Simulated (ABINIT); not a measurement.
# Run report: TiAl, positron calculation (part 1 of 2)

TiAl (P4/mmm, 2 atoms in the cell), computed with Kohn-Sham DFT of a periodic cell, PBE, JTH PAW PBE v2.0, no spin polarisation (ABINIT 10.8.3).

The structure derives from an entry of the Crystallography Open Database.

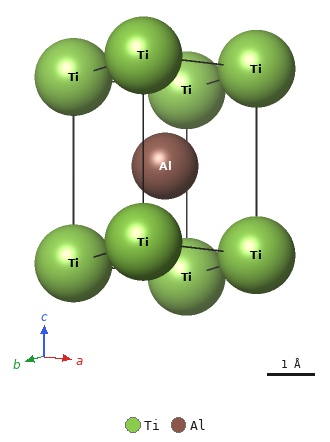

The structure (spheres-only view of the cell of the calculation, seen at an oblique angle). An atom can appear more than once, as a periodic image.

Input:
```
ndtset 2

pp_dirpath "./"
pseudos "Ti.GGA_PBE-JTH.xml, Al.GGA_PBE-JTH.xml"

acell 2.83412377 2.83412377 4.04949383 Angstrom
rprim
     1.0000000000     0.0000000000     0.0000000000
     0.0000000000     1.0000000000     0.0000000000
     0.0000000000     0.0000000000     1.0000000000
ntypat 2
znucl 22 13
natom 2
typat 1 2
chkprim 0
chksymtnons 0
tolsym 1.0e-6
xred
            0.0            0.0            0.0
            1/2            1/2            1/2

ecut 15.0
pawecutdg 30.0
ecutsm 0.5

ixc 11

nstep 80

iomode 3
prteig 0
prtebands 0
prtwf 0

kptopt1 1
ngkpt1 6 6 5
nshiftk1 1
shiftk1 0.0 0.0 0.0
nband1 12
occopt1 3
tsmear1 0.00499791
tolvrs1 1.0e-10
prtden1 1

positron2 1
ixcpositron2 3
getden2 1
kptopt2 0
nkpt2 1
kpt2 0.0 0.0 0.0
nband2 1
occopt2 2
occ2 1.0
posocc2 1.0
toldfe2 1.0e-7
nline2 10
nnsclo2 2
optforces2 0
optstress2 0
prtden2 0
```

Run on 1 thread of Arm Neoverse V1, 112 GiB of memory available, shared host.

Run as:
```bash
abinit run.abi > log 2>&1
```

The program's output:
```
.Version 10.8.3 of ABINIT
 DATASET    1 : space group P4/m m m (#123); Bravais tP (primitive tetrag.)
================================================================================
 Values of the parameters that define the memory need for DATASET  1.
     intxc =       0    ionmov =       0      iscf =      17    lmnmax =      18
     lnmax =       6     mgfft =      30  mpssoang =       3    mqgrid =    3001
     natom =       2  nloc_mem =       2    nspden =       1   nspinor =       1
    nsppol =       1      nsym =      16    n1xccc =       1    ntypat =       2
    occopt =       3   xclevel =       2
       mpw =         625          nfft =       12000          nkpt =          30
 PAW method is used; the additional fine FFT grid is defined by:
   mgfftf=        40    nfftf =     36000
================================================================================
================================================================================

 DATASET    2 : space group P4/m m m (#123); Bravais tP (primitive tetrag.)
================================================================================
 Values of the parameters that define the memory need for DATASET  2.
     intxc =       0    ionmov =       0      iscf =      17    lmnmax =      18
     lnmax =       6     mgfft =      30  mpssoang =       3    mqgrid =    3001
     natom =       2  nloc_mem =       2    nspden =       1   nspinor =       1
    nsppol =       1      nsym =      16    n1xccc =       1    ntypat =       2
    occopt =       2   xclevel =       2
       mpw =         309          nfft =       12000          nkpt =           1
 PAW method is used; the additional fine FFT grid is defined by:
   mgfftf=        40    nfftf =     36000
================================================================================
================================================================================

--------------------------------------------------------------------------------
------------- Echo of variables that govern the present computation ------------
--------------------------------------------------------------------------------
 -outvars: echo values of preprocessed input variables --------
            acell      5.3557177322E+00  5.3557177322E+00  7.6524342873E+00 Bohr
              amu      4.78800000E+01  2.69815390E+01
          chkprim           0
      chksymtnons           0
             ecut      1.50000000E+01 Hartree
           ecutsm      5.00000000E-01 Hartree
           getden1          0
           getden2          1
              ixc          11
      ixcpositron1          1
      ixcpositron2          3
           jdtset        1    2
           kptopt1          1
           kptopt2          0
         kptrlatt        6    0    0      0    6    0      0    0    5
          kptrlen1     3.21343064E+01
          kptrlen2     3.00000000E+01
            natom           2
            nband1         12
            nband2          1
           ndtset           2
            ngfft          20      20      30
          ngfftdg          30      30      40
             nkpt1         30
             nkpt2          1
            nline1          4
            nline2         10
           nnsclo1          0
           nnsclo2          2
            nstep          80
             nsym          16
           ntypat           2
           occopt1          3
           occopt2          2
        optforces1          2
        optforces2          0
        optstress1          1
        optstress2          0
        pawecutdg      3.00000000E+01 Hartree
         positron1          0
         positron2          1
           prtden1          1
           prtden2          0
        prtebands           0
           prteig           0
            prtwf           0
           shiftk1     0.00000000E+00  0.00000000E+00  0.00000000E+00
           shiftk2     5.00000000E-01  5.00000000E-01  5.00000000E-01
          spgroup         123
           toldfe1     0.00000000E+00 Hartree
           toldfe2     1.00000000E-07 Hartree
           tolsym      1.00000000E-06
           tolvrs1     1.00000000E-10
           tolvrs2     0.00000000E+00
           tsmear1     4.99791000E-03 Hartree
           tsmear2     1.00000000E-02 Hartree
            typat      1  2
           useylm           1
           xangst      0.0000000000E+00  0.0000000000E+00  0.0000000000E+00
                       1.4170618850E+00  1.4170618850E+00  2.0247469150E+00
            xcart      0.0000000000E+00  0.0000000000E+00  0.0000000000E+00
                       2.6778588661E+00  2.6778588661E+00  3.8262171436E+00
             xred      0.0000000000E+00  0.0000000000E+00  0.0000000000E+00
                       5.0000000000E-01  5.0000000000E-01  5.0000000000E-01
            znucl       22.00000   13.00000

================================================================================

 chkinp: Checking input parameters for consistency, jdtset=   1.

 chkinp: Checking input parameters for consistency, jdtset=   2.

================================================================================
== DATASET  1 ==================================================================

--- !DatasetInfo
iteration_state: {dtset: 1, }
dimensions: {natom: 2, nkpt: 30, mband: 12, nsppol: 1, nspinor: 1, nspden: 1, mpw: 625, }
cutoff_energies: {ecut:  15.0, pawecutdg:  30.0, }
electrons: {nelect:   1.50000000E+01, charge:   0.00000000E+00, occopt:   3.00000000E+00, tsmear:   4.99791000E-03, }
meta: {optdriver: 0, ionmov: 0, optcell: 0, iscf: 17, paral_kgb: 0, }
...

 Exchange-correlation functional for the present dataset will be:
  GGA: Perdew-Burke-Ernzerhof functional - ixc=11
  J.P.Perdew, K.Burke, M.Ernzerhof, PRL 77, 3865 (1996)

 Real(R)+Recip(G) space primitive vectors, cartesian coordinates (Bohr,Bohr^-1):
 R(1)=  5.3557177  0.0000000  0.0000000  G(1)=  0.1867163  0.0000000  0.0000000
 R(2)=  0.0000000  5.3557177  0.0000000  G(2)=  0.0000000  0.1867163  0.0000000
 R(3)=  0.0000000  0.0000000  7.6524343  G(3)=  0.0000000  0.0000000  0.1306774
 Unit cell volume ucvol=  2.1950022E+02 bohr^3
 Angles (23,13,12)=  9.00000000E+01  9.00000000E+01  9.00000000E+01 degrees

 Coarse grid specifications (used for wave-functions):

 getcut: wavevector=  0.0000  0.0000  0.0000  ngfft=  20  20  30
         ecut(hartree)=     15.000   => boxcut(ratio)=   2.14191

 Fine grid specifications (used for densities):

 getcut: wavevector=  0.0000  0.0000  0.0000  ngfft=  30  30  40
         ecut(hartree)=     30.000   => boxcut(ratio)=   2.11999

--- Pseudopotential description ------------------------------------------------
- pspini: atom type   1  psp file is ./Ti.GGA_PBE-JTH.xml
 Pseudopotential format is: paw10
 basis_size (lnmax)=  6 (lmn_size= 18), orbitals=   0   0   1   1   2   2
 Spheres core radius: rc_sph= 2.30802695
 Shapefunction is BESSEL type: shapef(r,l)=aa(1,l)*jl(q(1,l)*r)+aa(2,l)*jl(q(2,l)*r)
 Radius for shape functions =  2.01037111
 Compensation charge density is not taken into account in XC energy/potential

- pspini: atom type   2  psp file is ./Al.GGA_PBE-JTH.xml
 Pseudopotential format is: paw10
 basis_size (lnmax)=  4 (lmn_size=  8), orbitals=   0   0   1   1
 Spheres core radius: rc_sph= 1.90363307
 Shapefunction is SIN type: shapef(r)=[sin(pi*r/rshp)/(pi*r/rshp)]**2
 Radius for shape functions =  1.60786206
 Compensation charge density is not taken into account in XC energy/potential

   3.27651119E+02                                ecore*ucvol(ha*bohr**3)
--------------------------------------------------------------------------------

================================================================================

--- !BeginCycle
iteration_state: {dtset: 1, }
solver: {iscf: 17, nstep: 80, nline: 4, wfoptalg: 10, }
tolerances: {tolvrs: 1.00E-10, }
...

     iter   Etot(hartree)      deltaE(h)  residm     nres2
 ETOT  1  -59.753314702112    -5.975E+01 6.340E+00 6.926E+00
 ETOT  2  -60.792431321638    -1.039E+00 5.549E-02 1.146E+00
 ETOT  3  -60.787958218798     4.473E-03 8.106E-02 2.790E-01
 ETOT  4  -60.787181553021     7.767E-04 4.081E-02 3.142E-02
 ETOT  5  -60.787110272099     7.128E-05 1.739E-03 2.217E-03
 ETOT  6  -60.787105152166     5.120E-06 4.856E-04 1.454E-04
 ETOT  7  -60.787104800366     3.518E-07 5.754E-04 3.250E-05
 ETOT  8  -60.787104707382     9.298E-08 5.262E-04 1.608E-06
 ETOT  9  -60.787104706190     1.192E-09 4.487E-04 1.007E-07
 ETOT 10  -60.787104706936    -7.459E-10 5.599E-04 3.699E-09
 ETOT 11  -60.787104706945    -9.592E-12 4.300E-04 1.447E-10
 ETOT 12  -60.787104706928     1.697E-11 4.430E-04 9.125E-12

 At SCF step   12       nres2   =  9.12E-12 < tolvrs=  1.00E-10 =>converged.

 Cartesian components of stress tensor (hartree/bohr^3)
  sigma(1 1)=  4.66225891E-06  sigma(3 2)=  0.00000000E+00
  sigma(2 2)=  4.66225891E-06  sigma(3 1)=  0.00000000E+00
  sigma(3 3)= -3.46707705E-05  sigma(2 1)=  0.00000000E+00

--- !ResultsGS
iteration_state: {dtset: 1, }
comment   : Summary of ground state results
lattice_vectors:
- [  5.3557177,   0.0000000,   0.0000000, ]
- [  0.0000000,   5.3557177,   0.0000000, ]
- [  0.0000000,   0.0000000,   7.6524343, ]
lattice_lengths: [   5.35572,    5.35572,    7.65243, ]
lattice_angles: [ 90.000,  90.000,  90.000, ] # degrees, (23, 13, 12)
lattice_volume:   2.1950022E+02
convergence: {deltae:  1.697E-11, res2:  9.125E-12, residm:  4.430E-04, diffor: null, }
etotal    :  -6.07871047E+01
entropy   :   0.00000000E+00
fermie    :   3.08381640E-01
cartesian_stress_tensor: # hartree/bohr^3
- [  4.66225891E-06,   0.00000000E+00,   0.00000000E+00, ]
- [  0.00000000E+00,   4.66225891E-06,   0.00000000E+00, ]
- [  0.00000000E+00,   0.00000000E+00,  -3.46707705E-05, ]
pressure_GPa:   2.4857E-01
xred      :
- [  0.0000E+00,   0.0000E+00,   0.0000E+00, Ti]
- [  5.0000E-01,   5.0000E-01,   5.0000E-01, Al]
cartesian_forces: # hartree/bohr
- [ -0.00000000E+00,  -0.00000000E+00,  -0.00000000E+00, ]
- [ -0.00000000E+00,  -0.00000000E+00,  -0.00000000E+00, ]
force_length_stats: {min:   0.00000000E+00, max:   0.00000000E+00, mean:   0.00000000E+00, }
...

 Integrated electronic density in atomic spheres:
 ------------------------------------------------
 Atom  Sphere_radius  Integrated_density
    1        2.30803         10.18786749
    2        1.90363          0.77785419

================================================================================

 ----iterations are completed or convergence reached----

 Mean square residual over all n,k,spin=   13.427E-07; max=  44.297E-05
 reduced coordinates (array xred) for    2 atoms
       0.000000000000      0.000000000000      0.000000000000
       0.500000000000      0.500000000000      0.500000000000
 rms dE/dt=  0.0000E+00; max dE/dt=  0.0000E+00; dE/dt below (all hartree)
    1       0.000000000000      0.000000000000      0.000000000000
    2       0.000000000000      0.000000000000      0.000000000000

 cartesian coordinates (angstrom) at end:
    1      0.00000000000000     0.00000000000000     0.00000000000000
    2      1.41706188500000     1.41706188500000     2.02474691500000

 cartesian forces (hartree/bohr) at end:
    1     -0.00000000000000    -0.00000000000000    -0.00000000000000
    2     -0.00000000000000    -0.00000000000000    -0.00000000000000
 frms,max,avg= 0.0000000E+00 0.0000000E+00   0.000E+00  0.000E+00  0.000E+00 h/b
```
